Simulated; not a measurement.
# Reflectivity of Sn

Sn in the tetragonal space group I4₁/amd; a = 5.839 Å and c = 3.188 Å. The response was computed with PBE, from independent transitions between the bands, on a mesh of 14 × 14 × 14 k-points. The carriers enter as a Drude term with a damping of 0.05 eV, which is set by hand. The field points across the optic axis.

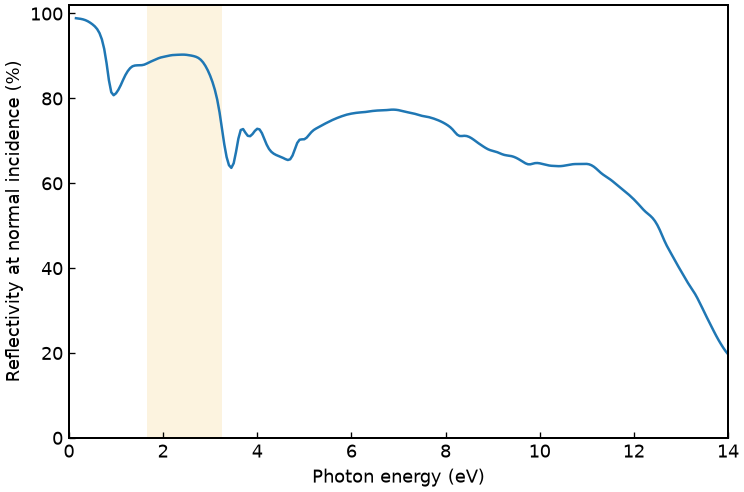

At 0.5 eV the metal reflects 97 % of the light. Within the visible range (shaded) the value runs between 72 and 90 %. Reflectivity falls under one half at 12.6 eV. The carriers alone would have a plasma energy of 9.3 eV; transitions between bands shape the curve as well.

Local fields are left out. Spin–orbit coupling, sizeable for Sn, isn't included.

Cost of the run (SCF and optical response, PBE, Sn, 2 atoms, k-mesh 11×11×11, cutoff 420 eV, dense mesh 14×14×14): 2.1 min of wall time on 4 threads of Intel Xeon at 2.50GHz (Skylake/Cascade Lake), shared host.
